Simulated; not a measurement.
# Band gap of Te2Mo (layers cut from the bulk crystal) from density functionals to GW, part 2 of 2

Aim: the gap of Te2Mo (layers cut from the bulk crystal) at several levels of theory on one structure, with the time that each takes.

Density functionals, hybrids and G0W0, plane waves, PAW. Known limits of the many-body steps: finite bands, screening cutoff and k mesh; no spin-orbit coupling in G0W0.

So far. Step 4 (r2SCAN on the 6×6×1 mesh): Over mesh and listed points the gap is 0.773 eV, from k = Γ to k = (0.222, 0.222, 0.000). The least direct gap found is 1.223 eV, at k = (0.333, 0.333, 0.000). On the 6×6×1 mesh alone the same run gives 0.803 eV, so that mesh misses an edge of r2SCAN: 0.803 − 0.773 = +0.030 eV. r2SCAN against PBEsol: 0.773 − 0.628 = +0.145 eV.

In doubt: masses and optical values from hybrid runs of this build are listed as unsure, which bears on the screening that GW takes from such a start.

## (6) G0W0@PBEsol, 9×9×1 mesh, 1326 empty bands, screening to 100 eV

G0W0 replaces the xc potential by a self-energy built once from the orbitals of the start. Levels are corrected in the window of bands that the input names, at points of the mesh.

This step: G0W0 on PBEsol, plane waves, PAW.

The input, input.yaml:

```yaml
crystal:
  lattice:
    - [3.4374183584, 0.0, 0.0]
    - [-1.7187091792, 2.9768916218, 0.0]
    - [0.0, 0.0, 57.1]
  atoms:
    - { symbol: Te, position: [0.3333333333, 0.6666666667, 0.351464236] }
    - { symbol: Mo, position: [0.6666666667, 0.3333333333, 0.3832459711] }
    - { symbol: Te, position: [0.3333333333, 0.6666666667, 0.4150962084] }
    - { symbol: Te, position: [0.6666666667, 0.3333333333, 0.4682248637] }
    - { symbol: Mo, position: [0.3333333333, 0.6666666667, 0.5] }
    - { symbol: Te, position: [0.6666666667, 0.3333333333, 0.5317751363] }
    - { symbol: Te, position: [0.3333333333, 0.6666666667, 0.5849037916] }
    - { symbol: Mo, position: [0.6666666667, 0.3333333333, 0.6167540289] }
    - { symbol: Te, position: [0.3333333333, 0.6666666667, 0.648535764] }
  periodic: [true, true, false]
kpoints:
  mp_grid: { grid: [9, 9, 1] }
hamiltonian:
  xc: pbesol
scf:
  occupations: { method: fixed }
  convergence: { dr2_threshold: 1.0e-10 }
gw:
  n_empty_bands: 1326
  ecut_chi: 100.0
  qp_bands: [v2, c2]
  qp_kpoints: band_edges
  screening: { model: contour_deformation }
```

The run is started by

```bash
$ dft run input.yaml --threads 32 --pin off --max-ram 129024MiB --backend cuda --events-out ev --progress --plain --runs-dir out --devices 1 --max-vram 157GiB  # rebuilt from the run's record
```

Numbers of over 12 decimals in the logs are rounded to 6 here.

The log of the run:

```text
GPUs: using 1 of 1 available (devices: 1).
[...]
Crystal: 9 atoms, lattice volume = 584.294 Å³
Basis set: ecut = 420 eV, 11351 PW (Γ)
Bands: 83, of which v1, the nominal top of the filled ones, is band 69 counted from 1 (68 counted from 0)
Symmetry: 12 space group operations
[...]
k-points: 12 of 81 (time reversal used)
[...]
1    71     -2.1969   -13.0587    -4.0050   -17.4294  0.7316    -1.8272    -1.8312  root
[...]
11    68     -4.9496   -17.8141     0.2220   -17.6874  0.7126    -4.8545    -4.8543  root
    11    69     -4.7826   -18.2279     0.0946   -18.2690  0.7144    -4.6474    -4.6471  root
    11    70     -3.6878   -12.8754    -3.5224   -16.7836  0.7414    -3.2989    -3.3021  root
    11    71     -3.5547   -15.4346    -3.9571   -19.8783  0.7110    -3.0613    -3.0682  root
[key lines of the parts left out:]
SCF converged after 15 iterations
Free energy (F): -56103.854720 eV
Fermi energy:    -4.580971 eV
```

The job ended after 3.3 min (1 × NVIDIA GB200 with 32 threads of Arm Neoverse V2, shared host; peak memory 8.5 GiB).

Numbers from this step:

- bands summed: 1395
- plane waves in the screening matrix: 1311
- G0W0 gap over the corrected points: 0.9864 eV
- k of the valence top: 0, 0, 0
- k of the conduction bottom: 0.2222, 0.2222, 0
- starting gap on the mesh: 0.6431 eV
- Z at the valence top: 0.7313
- Z at the conduction bottom: 0.7291
- least direct G0W0 gap over the corrected points: 1.345 eV

Over 11 of 12 irreducible mesh points the G0W0 gap is 0.986 eV, from k = Γ to k = (0.222, 0.222, 0.000). The PBEsol gap of this run on the mesh is 0.643 eV. The two states that bound the G0W0 gap lie that far apart at the start, so the correction of the gap is 0.986 − 0.643 = +0.343 eV.

## (7) G0W0@HSE06, 9×9×1 mesh, 616 empty bands, screening to 60 eV

This step: G0W0 on HSE06, plane waves, PAW.

input.yaml, as its differences from that of step 6:

```diff
@@ -19,9 +19,8 @@
 hamiltonian:
-  xc: pbesol
+  xc: hse06
 scf:
   occupations: { method: fixed }
-  convergence: { dr2_threshold: 1.0e-10 }
 gw:
-  n_empty_bands: 1326
-  ecut_chi: 100.0
+  n_empty_bands: 616
+  ecut_chi: 60
   qp_bands: [v2, c2]
```

The log of the run:

```text
GPUs: using 1 of 1 available (devices: 1).
[...]
Crystal: 9 atoms, lattice volume = 584.294 Å³
Basis set: ecut = 420 eV, 11351 PW (Γ)
Bands: 83, of which v1, the nominal top of the filled ones, is band 69 counted from 1 (68 counted from 0)
Symmetry: 12 space group operations
[...]
k-points: 12 of 81 (time reversal used)
[...]
1    69     -4.9201   -17.2547     0.8859   -16.6333  0.7801    -4.6564    -4.6555  root
     1    70     -1.8901   -12.8079    -3.6254   -16.7734  0.7545    -1.5469    -1.5501  root
     1    71     -1.8693   -12.8770    -3.6046   -16.8555  0.7632    -1.4922    -1.4954  root
[...]
11    68     -5.1946   -17.7908     0.4663   -17.6805  0.7461    -4.8403    -4.8386  root
    11    69     -5.0164   -18.1690     0.3742   -18.1924  0.7482    -4.6205    -4.6187  root
    11    70     -3.4992   -12.5028    -3.2599   -16.1376  0.7712    -3.1221    -3.1243  root
    11    71     -3.3390   -15.2321    -3.5738   -19.2817  0.7449    -2.8591    -2.8633  root
```

Run time: 2.4 min. Hardware: 1 × NVIDIA GB200 with 32 threads; peak memory 6.4 GiB.

This step gave:

```yaml
bands_summed: 685
plane_waves_in_the_screening_matrix: 613
g0w0_gap_over_the_corrected_points: 1.079 eV
k_of_the_valence_top: 0, 0, 0
k_of_the_conduction_bottom: 0.2222, 0.2222, 0
starting_gap_on_the_mesh: 1.028 eV
z_at_the_valence_top: 0.7629
z_at_the_conduction_bottom: 0.7612
least_direct_g0w0_gap_over_the_corrected_points: 1.494 eV
```

Over 10 of 12 irreducible mesh points the G0W0 gap is 1.079 eV, from k = Γ to k = (0.222, 0.222, 0.000). The HSE06 gap of this run on the mesh is 1.028 eV. The two states that bound the G0W0 gap lie that far apart at the start, so the correction of the gap is 1.079 − 1.028 = +0.051 eV. G0W0@HSE06 against G0W0@PBEsol with 1395 bands: 1.079 − 0.986 = +0.093 eV. The runs also differ in empty bands (1326 and 616) and screening cutoff (eV) (100.0 and 60), so how much of this comes from the start alone is not known.

## (8) Gap and time by level

Each gap is the least one over the points named; times are wall times on shared hosts, not benchmarks. A G0W0 time includes the run's own self-consistent start. Runs with listed points see these and the mesh alone, so an edge that moves elsewhere is missed. Rows marked * are further runs, not shown as steps, whose inputs differ from the G0W0 step on the same start in the columns given; solver thresholds can differ too.

| level | mesh | files, cutoff | bands summed, screening | points | gap (eV) | valence top | conduction bottom | least direct gap (eV) | time |
| --- | --- | --- | --- | --- | --- | --- | --- | --- | --- |
| PBEsol | 6×6×1 | soft_2 PAW, 420 eV | - | mesh and path | 0.628 | (0.083, 0.000, 0.000) | (0.222, 0.222, 0.000) | 1.093 | 1.9 s |
| PBEsol+SOC | 6×6×1 | soft_2 PAW, 420 eV | - | mesh and listed points | 0.632 | Γ | (0.222, 0.222, 0.000) | 1.018 | 3.1 s |
| r2SCAN | 6×6×1 | soft_2 PAW, 500 eV | - | mesh and listed points | 0.773 | Γ | (0.222, 0.222, 0.000) | 1.223 | 2.1 s |
| HSE06 | 6×6×1 | soft_2 PAW, 420 eV | - | mesh and listed points | 1.026 | Γ | (0.222, 0.222, 0.000) | 1.518 | 14 s |
| G0W0@PBEsol* | 9×9×1 | soft_2 PAW, 420 eV | 610, 55 eV | 11 of 12 irreducible mesh points | 0.913 | Γ | (0.222, 0.222, 0.000) | 1.298 | 56 s |
| G0W0@PBEsol | 9×9×1 | soft_2 PAW, 420 eV | 1395, 100 eV | 11 of 12 irreducible mesh points | 0.986 | Γ | (0.222, 0.222, 0.000) | 1.345 | 3.3 min |
| G0W0@HSE06 | 9×9×1 | soft_2 PAW, 420 eV | 685, 60 eV | 10 of 12 irreducible mesh points | 1.079 | Γ | (0.222, 0.222, 0.000) | 1.494 | 2.4 min |

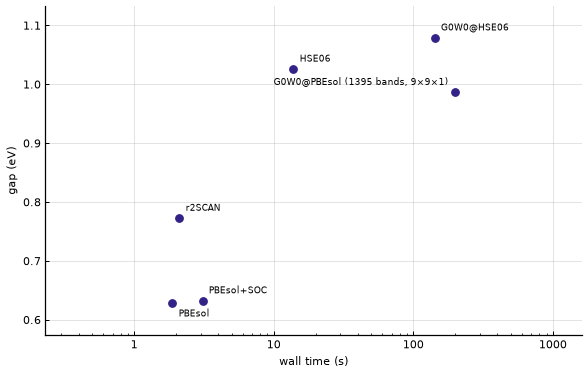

Gap against wall time for the runs shown as steps.

## (9) Outcome

| Property | Result |
| --- | --- |
| PBEsol, over mesh and path | 0.628 eV |
| PBEsol+SOC, over mesh and listed points | 0.632 eV |
| r2SCAN, over mesh and listed points | 0.773 eV |
| HSE06, over mesh and listed points | 1.026 eV |
| G0W0@PBEsol (1395 bands, 9×9×1), over 11 of 12 irreducible mesh points | 0.986 eV |
| G0W0@HSE06, over 10 of 12 irreducible mesh points | 1.079 eV |
| known limits | finite bands, screening cutoff and k mesh; no spin-orbit coupling in G0W0 |

What this shows: The rows run from 0.628 eV (PBEsol) to 1.079 eV (G0W0@HSE06). They differ in mesh, plane-wave cutoff, bands and screening cutoff of G0W0 and the points over which the gap was sought as well as in level, so only pairs that share these are like for like. G0W0@PBEsol (1395 bands, 9×9×1) moves the gap of its own start on the mesh by 0.986 − 0.643 = +0.343 eV, between the same two levels. Over mesh and path, PBEsol puts the valence top at k = (0.083, 0.000, 0.000), where no G0W0 correction was computed. The G0W0 gap over the whole zone is therefore not known from this run; at its settings it can only be equal to or under the 0.986 eV found, and no correction is carried over from another point. For the start itself the gap is 0.628 eV over mesh and path and 0.643 eV on the mesh of the G0W0 run, in runs that differ in mesh (6×6×1 and 9×9×1). G0W0@HSE06 moves the gap of its own start on the mesh by 1.079 − 1.028 = +0.051 eV, between the same two levels. Both edges that HSE06 shows over mesh and listed points lie at k points of the 9×9×1 mesh. Levels at other points were not corrected, so a lower G0W0 gap elsewhere in the zone is not ruled out. What spin-orbit coupling does to the G0W0 levels was not computed, so no sum with the G0W0 gap is formed. For G0W0@PBEsol: from 610 bands and 55 eV to 1395 bands and 100 eV the gap moves by 0.986 − 0.913 = +0.073 eV; bands and screening cutoff rise together, so their parts are not told apart. Two runs can't test a law of convergence, so the limit is not known. The other G0W0 rows are shown at one basis each (685 bands), so their distance from the limit is not known here. For the further run with 610 bands on the 9×9×1 mesh, the program warns: eigensolver not converged. The G0W0 runs are scalar-relativistic. No pair of G0W0 runs that differ in the mesh alone is shown (9×9×1 is a supercell whose nearest images lie 31 Å apart), so the error from the mesh is not known here. G0W0 is shown with one set of atomic data (soft_2 PAW), so the error from the files is not known here.

[Paths, hosts, dates, memory and timing lines, banners, echoed tables and standing remarks are left out of the program output.]

[Logs are printed without paths, hosts, clocks, repeated set-up lines and the standing remarks that a program may print on its own settings, such as how far it seeks lower states.]

[Runs of the session that timed out or met a known fault of the program may be left out.]

[Cells called generated may have been cut or substituted from an entry of the Crystallography Open Database or the Materials Project.]

[Hosts, paths, dates, database ids (printed as entryN), source tags and the programs' standing remarks are cut or masked in the printed files.]
